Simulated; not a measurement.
# ZnS (F-43m): ε∞ along the axis against strain, fitted and tested on a withheld row

The database entry behind the starting cell differs from later determinations by our own check (about 0.1 % short), so it need not match the best structure at ambient conditions.

System: ZnS (F-43m), 1 S and 1 Zn in the cell. From the study “ZnS (F-43m) under biaxial strain in the (111) plane”.

Method: DFT LDA, scalar-relativistic, plane waves, PAW; PAW set soft_1. Settings shared by all rows: cutoff 420 eV. The PAW files were made for PBE; the program adapts parts of them to the functional of the run, but their partial waves stay those of PBE, an approximation that was not tested in this session. Only the zone centre was solved, so an instability at another wavevector cannot show here.

Stress is positive in compression; energies are extrapolated to zero smearing, and E0 is that at rest; the axis is the normal of the plane; the edges not held and the atoms are relaxed in each cell.

Computed values, one withheld:

```tsv
strain (%)	ε∞ along the axis
-4	6.5357
-3	6.4222
-2	6.3242
-1	6.2413
0	6.1751
1	6.1180
2	6.0759
3	?
4	6.0268
```

Q: What ε∞ along the axis should the row at strain = 3 % hold? Fit a suitable law to the other rows.

**Law.** No simple law fixes how ε∞ follows the strain; it is smooth while the state stays the same, so a cubic is fitted. In symbols, ε∞ = c0 + c1 x + c2 x² + c3 x³, x in %.

**Fit.** Least squares on 8 rows gives c0 = 6.1735, c1 = -0.061554, c2 = 0.0067271 and c3 = -1.2872e-4.

```tsv
strain (%)	computed	fit	computed − fit
-4	6.5357	6.53559	0.00011
-3	6.4222	6.42218	0.00002
-2	6.3242	6.32455	-0.00035
-1	6.2413	6.24191	-0.00061
0	6.1751	6.17350	0.00160
1	6.1180	6.11854	-0.00054
2	6.0759	6.07627	-0.00037
4	6.0268	6.02668	0.00012
```

At zero strain ε∞ changes by -0.997 % for each percent of strain.

**Prediction.** At strain = 3 % the law predicts 6.04591. The computed value is 6.0457, 0.00021 below the prediction (under 0.1 % of it). The row lies between fitted rows, so this is an interpolation. The miss is smaller than the rms residual of the fit, 0.00066.

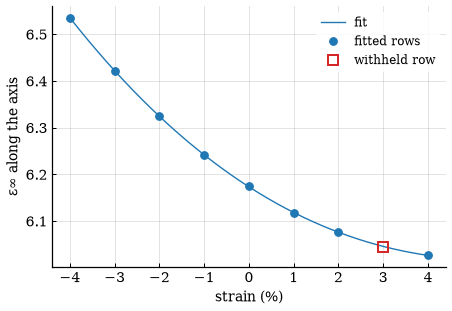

The rows, the fitted law and the withheld row.

Measured cost of this study's runs, whether or not they are used above (LDA, ZnS, 2 atoms, cutoff 420 eV), all on 4 threads of Arm Neoverse V2, shared host:

| run | k-mesh | runs | wall time |
| --- | --- | --- | --- |
| cell relaxation | 10×10×10 | 1 | 3.9 s |
| cell relaxation | 12×12×12 | 9 | 3.2 to 15 s each |
| DFPT phonons | 12×12×12 | 9 | 26 to 38 s each |

[Logs are printed without paths, hosts, clocks, repeated set-up lines and the standing remarks that a program may print on its own settings, such as how far it seeks lower states.]

[Hosts, paths, dates, database ids (printed as entryN), source tags and the programs' standing remarks are cut or masked in the printed files.]
